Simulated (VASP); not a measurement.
# How the atoms of ZnGeP₂ vibrate

ZnGeP₂ (space group I4̄2d, No. 122); a = 5.424 Å and c = 10.703 Å. Drawn are two of the zone-centre modes. The arrows give direction and relative size of each atom's displacement. Modes computed with PBEsol in VASP (6 × 6 × 6 k-points), at the computed lattice constants.

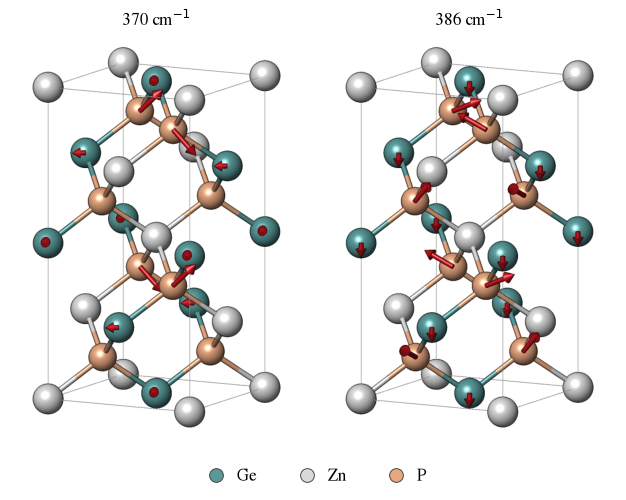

The mode at 370 cm⁻¹ is twofold, so the motion can also point elsewhere; in it P has 73 % of the kinetic energy. The mode at 386 cm⁻¹: P has 82 % of the kinetic energy.

The structure is taken as given: this run doesn't tell whether it is the form that the compound takes at room conditions.

Cost of the run (VASP, finite displacements, PBEsol, ZnGeP2, 8 atoms, k-mesh 6×6×6, cutoff 450 eV): 14 min of wall time on 8 MPI ranks of Intel Xeon 6975P-C (Granite Rapids), shared host.
